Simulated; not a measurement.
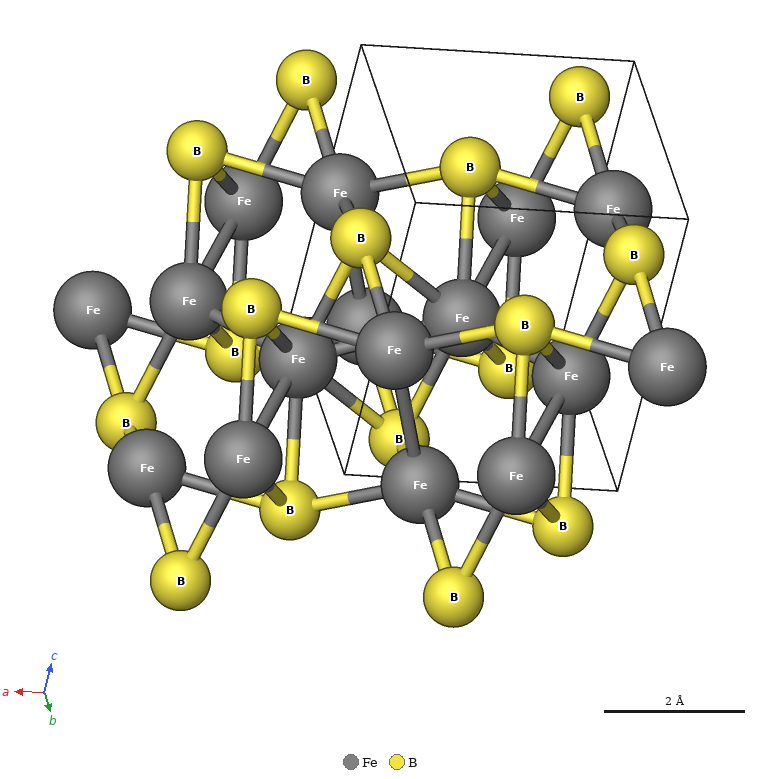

**Figure 1.** The structure as given in the input (ball-and-stick view of the cell of the calculation, repeated 2 × 2 × 1, seen at an oblique angle).

## Geometry relaxation of Fe2B

The run: geometry relaxation of Fe2B (6 atoms in the cell). Method and program: DFT PBE, scalar-relativistic, plane waves, PAW, spin-polarised.

The structure derives from an entry of the Crystallography Open Database. Figures and captions count atoms from 1; the log counts them from 0 in places.

### Input file
```yaml
crystal:
  lattice:
    - [-2.5244296695, 2.5244296695, 2.1159236335]
    - [2.5244296695, -2.5244296695, 2.1159236335]
    - [2.5244296695, 2.5244296695, -2.1159236335]
  atoms:
    - { symbol: Fe, position: [0.1666557065, 0.6666557065, 0.8333114129], spin: 2.06 }
    - { symbol: Fe, position: [0.3333442935, 0.1666557065, 0.5], spin: 2.06 }
    - { symbol: Fe, position: [0.8333442935, 0.3333442935, 0.1666885871], spin: 2.06 }
    - { symbol: Fe, position: [0.6666557065, 0.8333442935, 0.5], spin: 2.06 }
    - { symbol: B, position: [0.75, 0.75, 0.0] }
    - { symbol: B, position: [0.25, 0.25, 0.0] }
basis:
  ecutwfc: 420
  ecutrho_ratio: 4
kpoints:
  mp_grid: { grid: [12, 12, 12] }
hamiltonian:
  xc: pbe
scf:
  occupations: { method: gaussian, width: 0.05 }
  lower_state_search: "off"
output:
  forces: true
  stress: true
  eigenvalues: true
  populations: true
magnetization:
  spin_polarized: true
relax:
  f_tol: 0.001
  max_steps: 40
checkpoint:
  read: start.run
  write: ck
  compress: false
  write_wavefunctions: false
  write_every: 100000
```

Launched with:
```bash
dft run input.yaml --threads 4 --pin off --max-ram 10240MiB --backend cpu --events-out ev --progress --plain --runs-dir out
```

### Output
```
Warning: checkpoint.read: spin seed differs: saved 29e51653efee…, current 2d80cb3ef9e1…; the loaded state replaces the seed-built initial guess (but the starting_ns of a DFT+U solve that opens without the state's occupation matrices), so the run may converge into the producing seed's basin, or, where the symmetry group that follows from this deck's starting moments and starting_ns does not hold the saved magnetisation, lose that magnetisation at its first build. Where atoms have moved since the state was saved, this difference can also decide whether moments are moved with them. A self-consistent run of this deck without the state starts from its starting moments and, under a DFT+U term, its starting_ns
Warning: output.stress: scf.convergence.dr2_threshold = 1e-9 eV (the default of a walk held to its f_tol) is looser than the 6e-10 eV advised for a printed stress (1e-10 eV for each atom of the cell: 6). What an SCF threshold leaves in a stress goes as its square root, and in the free energy as the threshold itself, and one threshold admits the most on a small cell: of the crystals measured, under no hybrid functional and no lock of the moments, on runs that ended without the residual-converged pass, on stresses that held no estimate of that error, the worst erred by over 100 MPa in a component at 1e-7 eV an atom and by under 5 at 1e-10. Every solve of this run answers to scf.convergence.dr2_threshold, and the tensor of one is reported: a single SCF on the reported geometry and on this run's grids (its basis.xc_grid and basis.ecutrho_ratio typed), with scf.convergence.dr2_threshold at 6e-10 eV or tighter, prints it and tightens no other solve. Else set scf.convergence.dr2_threshold to 6e-10 eV or tighter. The threshold is an SCF's pass mark: one that does not reach it within its budget of iterations ends unconverged, or closes short of it on a stop that the run arms, and scf.convergence.dr2_threshold's page says what that costs each kind of run
Engine: dft, aarch64-unknown-linux-gnu
Pseudopotentials: kind: paw
Pseudopotential: Fe, paw, valence charge 16, recommended cutoff 420 eV (normal), Fe.paw
Pseudopotential: B, paw, valence charge 3, recommended cutoff 420 eV (normal), B.paw
Functional definition: PBE
  parameter kappa = 0.804
  parameter beta = 0.06672455060314922
  exchange = pbe_x(kappa = kappa, mu = beta*pi^2/3)
  correlation = pbe_c(beta = beta)
Crystal: 6 atoms, lattice volume = 53.937 Å³
Basis set: ecut = 420 eV, 1019 PW (Γ), exchange–correlation on 60×60×60 points (8 copies of the dense FFT grid, shifted against one another)
Bands: 47, of which v1, the nominal top of the filled ones, is band 35 counted from 1 (34 counted from 0)
Symmetry: 16 space group operations
Space group: I4/mcm (ITA 140), of the structure as read, at distance tolerance 3.8e-5 Å
Magnetic group: BNS 140.541 (UNI 1201), of the structure as read, at distance tolerance 3.8e-5 Å
k-points: 163 of 1728
Non-local potential: Fe, projectors of the file, l = 0: 3, l = 1: 2, l = 2: 3, l = 3: 1
Non-local potential: B, projectors of the file, l = 0: 2, l = 1: 2, l = 2: 1
PAW form: soft (Blöchl's): semilocal exchange-correlation on the pseudo side does not see the compensation charge
PAW one-centre angular grid: Fe, 590 points (default); XC on 64 Gauss nodes
PAW one-centre angular grid: B, 110 points (default); XC on 64 Gauss nodes
Initial density: read from a saved state, or passed on in memory by an earlier SCF of this step, an earlier step, the calling program or the single point that the run made first
Stability of the state it starts from, as read at its close in the collinear treatment: not read negative (Ritz values of 1 − χ₀K, real part plus size of imaginary part, from 0.95 to 1.8, by its mixing steps under the symmetry group of the SCF that read it); its run was given moments
Starting moments: Σ|m| = 8.24 μB on 4 of 6 sites; this step starts from the density that it was given
Initial wavefunctions: pseudopotential atomic-orbital guess
Functional: x = pbe(κ = 0.804, μ = 0.2195149727645171), c = pbe(β = 0.06672455060314922)
iter 1 solved again at ethr=4.06e-8 eV; its pass at ethr=3.10e-3 eV (dr2=2.84e-5 eV) is discarded
SCF iter   1: F=—  HF=-18235.652118 eV  |F-HF|=—  |Δ(HF+E_count)|=         —  Δρ=3.70e-7 (↑3.13e-7 ↓3.70e-7)  dr2=1.75e-10  dr2_m=1.03e-11  M=7.331 μB ∫|m|=8.188 μB  β_m=0.30  ethr=4.06e-8  ⟨swp⟩=3.1  Hψ=94136  notcnv=0
eigensolver tolerance schedule: the retry pair's looser diagonalisation over-reported the residual by 162033.15 of it (diagonalisation noise at an unbounded share of the residual, at the tolerance the schedule requests for it); recorded, not acted on — ethr = c·dr2/N_el stays at c = 1.0e-1
preconditioner: auto → Kerker (q_TF=auto, 2.849 Å⁻¹)  [metal: Δε(μ)=0.008 eV  Ē_g=7.456 eV  σ=0.050 eV  W_gap=0.09  n_scr=16 (ndim 8)  ℏωp=31.2 eV  f_vac=0.000  D(μ)=4.11/eV (n_scr^D=46)]
spin=Collinear: Kerker preconditioning applied to the charge; magnetization (m = ρ↑ − ρ↓) channel mixes plain (no charge-response kernel on spin).
SCF iter   2: F=-18235.652118 eV  HF=-18235.652118 eV  |F-HF|=2.55e-11  |Δ(HF+E_count)|=   8.77e-9  Δρ=1.63e-7 (↑1.63e-7 ↓9.75e-8)  dr2=2.67e-11  dr2_m=1.72e-12  M=7.331 μB ∫|m|=8.188 μB  ethr=1.00e-12  ⟨swp⟩=6.6  Hψ=59465  notcnv=0
SCF 1 converged in 2 iterations: F = -18235.652118 eV  dr2 = 2.67e-11
  greatest PAW one-centre occupation: 1.001 electrons in one spin orbital (limit 2), on the Fe atom at site 3 (counted from 0), in its partial waves of l = 1
relax step   1: F+E_penalty+E_count = -18235.65211794 eV  Δ(F+E_penalty+E_count) = +0.000e0 eV  max|allowed force component| = 9.481e-5 eV/Å  Δτ_max = 0.0000 Å  (2 SCF iters, dr2 threshold 1.00e-7 eV, accepted)
Initial density: handed on by an earlier stage of this run
Initial wavefunctions: those handed on with the density
iter 1 solved again at ethr=1.00e-12 eV; its pass at ethr=3.10e-3 eV (dr2=2.64e-11 eV) is discarded
SCF iter   1: F=—  HF=-18235.652118 eV  |F-HF|=—  |Δ(HF+E_count)|=         —  Δρ=1.62e-7 (↑1.62e-7 ↓9.73e-8)  dr2=2.65e-11  dr2_m=1.69e-12  M=7.331 μB ∫|m|=8.188 μB  β_m=0.30  ethr=1.00e-12  ⟨swp⟩=2.9  Hψ=49371  notcnv=0
spin=Collinear: Kerker preconditioning applied to the charge; magnetization (m = ρ↑ − ρ↓) channel mixes plain (no charge-response kernel on spin).
SCF iter   2: F=-18235.652118 eV  HF=-18235.652118 eV  |F-HF|=3.64e-12  |Δ(HF+E_count)|=  3.64e-12  Δρ=6.75e-8 (↑6.75e-8 ↓6.45e-8)  dr2=3.28e-12  dr2_m=8.65e-13  M=7.331 μB ∫|m|=8.188 μB  ethr=1.00e-12  ⟨swp⟩=3.0  Hψ=32013  notcnv=0
SCF 2 converged in 2 iterations: F = -18235.652118 eV  dr2 = 3.28e-12
relax step   2: F+E_penalty+E_count = -18235.65211794 eV  Δ(F+E_penalty+E_count) = -1.273e-10 eV  max|allowed force component| = 9.535e-5 eV/Å  Δτ_max = 0.0000 Å  (2 SCF iters, accepted)
SCF converged after 2 iterations
Magnetization: 7.3310 μB (38.6655 up, 31.3345 down)
Absolute magnetization: 8.1885 μB (∫|ρ↑−ρ↓|, with the PAW one-centre terms)
Spin contamination: 0.1387 ħ² per cell (⟨S²⟩ above its minimum at these occupations)
Per-site moments (μB) at R_I (Å): [(1.8772663015351052, 0.890445083085224), (1.8772663015351054, 0.8904450830852242), (1.8772663015351052, 0.890445083085224), (1.8772663015351052, 0.890445083085224), (-0.11878741882996795, 0.8728184988187498), (-0.11878741882996792, 0.8728184988187498)]
Free energy (F): -18235.652118 eV
Harris-Foulkes:  -18235.652118 eV  (|F-HF|=3.64e-12)
Internal energy: -18235.646983 eV  (E = F + TS)
E sigma→0 (E₀):  -18235.649551 eV
Entropy (-TS):   -0.005135 eV (-0.856 meV/atom)
Fermi energy:    18.825312 eV
--- Per-component energies (eV) ---
  E_band       = -784.141325
  E_kinetic    = 1507.382936
  E_local      = -8683.581611  (includes V_loc(G=0)·N_el)
  E_nonlocal   = 885.920608
  E_hartree    = 3692.651378
  E_xc         = -540.706015
  E_vxc        = -690.265308  (∫ρ·V_xc dr)
  E_paw        = -5615.489055  (= ΣΔE_a)
  E_vpaw       = -1188.904660  (= ΣTr[D̂ρ^β])
  E_aug_tail   = 0.003826  (compensation charges beyond the density's cutoff)
  E_ewald      = -9481.829050
  E_smearing   = -0.005135  (= −TS)
  E_closure    = -0.000000  (closes the sum)
  Σ components = -18235.652118   (vs F -18235.652118, Δ=0.00e0)
--- Forces (eV/Å), atoms counted from 1 ---
  atom   1  Fe    -0.00009535    -0.00009535     0.00000000
  atom   2  Fe    -0.00009535     0.00009535     0.00000000
  atom   3  Fe     0.00009535     0.00009535     0.00000000
  atom   4  Fe     0.00009535    -0.00009535    -0.00000000
  atom   5  B      0.00000000    -0.00000000     0.00000000
  atom   6  B      0.00000000     0.00000000     0.00000000
  max |Σ_I F_I| component: 6.25e-17 eV/Å
--- Stress (GPa, compression-positive) ---
       -0.013381       0.000000      -0.000000
        0.000000      -0.013381       0.000000
        0.000000      -0.000000      -0.014955
  P = ⅓ Tr σ = -0.0139 GPa (-0.139 kbar)
--- Band table (eV; the first three rows and the last of 326) ---
  k-point 0 ↑: bands = ["-69.4212", "-69.3757", "-69.3339", "-69.3339", "-35.5554", "-35.5554", "-35.5326", "-35.5326", "-35.5218", "-35.4845", "-35.4501", "-35.4201", "-35.3655", "-35.2672", "-35.1971", "-35.1971", "6.5311", "12.0569", "13.7556", "13.7835", "14.1635", "14.1635", "14.7076", "14.9451", "14.9451", "15.0788", "15.0788", "15.4722", "16.3024", "16.4764", "16.8083", "16.9948", "16.9948", "17.2460", "17.8318", "17.8318", "18.2212", "19.3002", "20.3989", "20.3989", "21.8263", "21.8263", "23.1682", "23.1921", "24.1270", "27.3219", "27.6409"]
  k-point 1 ↑: bands = ["-69.4201", "-69.3758", "-69.3349", "-69.3339", "-35.5579", "-35.5559", "-35.5354", "-35.5326", "-35.5187", "-35.4786", "-35.4523", "-35.4195", "-35.3619", "-35.2680", "-35.2014", "-35.1974", "6.6013", "12.0870", "13.5069", "13.5594", "14.3508", "14.3740", "14.7324", "14.8796", "14.9318", "15.0351", "15.0976", "15.4532", "16.3270", "16.4850", "16.8093", "16.9003", "16.9631", "17.3289", "17.8272", "17.8737", "18.2265", "19.2519", "20.0871", "20.4465", "21.7200", "21.7504", "23.2882", "23.3739", "24.4791", "26.9226", "27.7412"]
  k-point 2 ↑: bands = ["-69.4168", "-69.3760", "-69.3379", "-69.3339", "-35.5615", "-35.5560", "-35.5426", "-35.5326", "-35.5114", "-35.4665", "-35.4584", "-35.4169", "-35.3522", "-35.2704", "-35.2133", "-35.1982", "6.8064", "12.1745", "13.0345", "13.2670", "14.4384", "14.6052", "14.8030", "14.8954", "14.9066", "14.9468", "15.1511", "15.3817", "16.3912", "16.5334", "16.7518", "16.8081", "16.8734", "17.4519", "17.8150", "17.9716", "18.2402", "19.1698", "19.4858", "20.5248", "21.4469", "21.6019", "23.4368", "23.8260", "25.2541", "26.7634", "28.0357"]
  k-point 162 ↓: bands = ["-67.1043", "-67.1043", "-67.0908", "-67.0853", "-33.4505", "-33.4084", "-33.3436", "-33.3436", "-33.2629", "-33.2627", "-33.2423", "-33.0908", "-33.0458", "-33.0458", "-33.0187", "-33.0187", "9.1636", "11.7836", "12.3737", "12.3737", "14.1008", "15.3425", "15.3425", "15.6427", "16.4764", "17.2182", "17.5560", "17.5560", "17.5572", "17.5602", "18.3249", "18.7345", "18.9796", "18.9796", "19.5991", "20.1620", "20.1620", "20.1979", "20.5066", "20.5066", "20.6572", "21.9600", "25.9741", "25.9741", "27.7936", "29.5682", "30.4816"]
--- Relaxed structure (2 steps of the walk, 2 accepted, 0 SCFs on fresh bases) ---
  F+E_penalty+E_count = -18235.65211794 eV   max|allowed force component| = 9.535e-5 eV/Å
  atoms:
    - { symbol: Fe, position: [0.16665570647500008, 0.666655706475, 0.8333114129500001] }
    - { symbol: Fe, position: [0.33334429352500006, 0.16665570647499994, 0.5] }
    - { symbol: Fe, position: [0.8333442935249998, 0.333344293525, 0.16668858705000006] }
    - { symbol: Fe, position: [0.6666557064750002, 0.8333442935250001, 0.5] }
    - { symbol: B, position: [0.75, 0.75, 0.0] }
    - { symbol: B, position: [0.25, 0.25, 0.0] }
--- Löwdin populations: 6 sites ---
  site symbol       q [e]    m [muB]
     0     Fe     15.4866     1.9560
     1     Fe     15.4866     1.9560
     2     Fe     15.4866     1.9560
     3     Fe     15.4866     1.9560
     4      B      3.7399    -0.1985
     5      B      3.7399    -0.1985
  spilling = 0.008198 (of n_electrons = 70.000000)
```

### Trajectory as extended XYZ (Å, eV, eV/Å), 2 frames, from step=1 to step=2
```
6
Lattice="-2.5244 2.5244 2.1159 2.5244 -2.5244 2.1159 2.5244 2.5244 -2.1159" Properties=species:S:1:pos:R:3:forces:R:3 step=1 energy=-18235.65212
Fe    3.3659    0.8414    0.0000   -0.0001  -0.0001   0.0000
Fe    0.8414    1.6830    0.0000   -0.0001   0.0001   0.0000
Fe   -0.8414    1.6830    2.1159    0.0001   0.0001   0.0000
Fe    1.6830    0.8414    2.1159    0.0001  -0.0001   0.0000
B     0.0000    0.0000    3.1739    0.0000   0.0000   0.0000
B     0.0000    0.0000    1.0580    0.0000   0.0000   0.0000
6
Lattice="-2.5244 2.5244 2.1159 2.5244 -2.5244 2.1159 2.5244 2.5244 -2.1159" Properties=species:S:1:pos:R:3:forces:R:3 step=2 energy=-18235.65212
Fe    3.3659    0.8414    0.0000   -0.0001  -0.0001   0.0000
Fe    0.8414    1.6830    0.0000   -0.0001   0.0001   0.0000
Fe   -0.8414    1.6830    2.1159    0.0001   0.0001   0.0000
Fe    1.6830    0.8414    2.1159    0.0001  -0.0001   0.0000
B     0.0000    0.0000    3.1739    0.0000   0.0000   0.0000
B     0.0000    0.0000    1.0580    0.0000   0.0000   0.0000
```

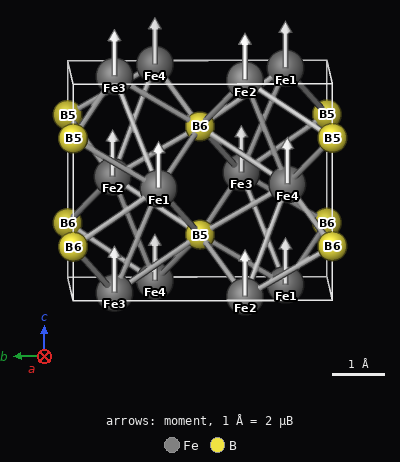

**Figure 2.** Magnetic moments of the sites as white arrows (ball-and-stick view of the cell 2 times as large as that of the calculation, set on its symmetry axes, seen at an oblique angle; atoms are numbered from 1 in the order of the input); small moments hardly show. The run is collinear, so the axis drawn is arbitrary. Site moments: all 4 Fe atoms (1.88 μB); B5, B6 (−0.12 μB). They are counted near the atoms and needn't add up to the moment of the cell.

### Results in brief

- outcome: converged
- space group (tolerance 0.01 Å): I4/mcm (140)
- electrons treated: 70
- free energy: −18235.6521 eV
- Fermi energy: 18.825 eV
- gap on the k-point mesh: none (metallic)
- net moment of the cell: 7.33 μB
- integrated absolute moment: 8.19 μB
- pressure: −0.01 GPa
- final volume: 53.94 Å³
- largest force (length of the vector) at the end: under 0.001 eV/Å
- final cell: a = 4.150 Å, b = 4.150 Å, c = 4.150 Å, α = 105.07°, β = 105.07°, γ = 118.69°
- hardware: 4 threads of Arm Neoverse V2, 24 GiB of memory available, shared host
- wall time: 12 s (CPU time 48 s)
- peak memory: 0.81 GiB

### Notes

The program warns: the SCF threshold is looser than advised for the printed stress.
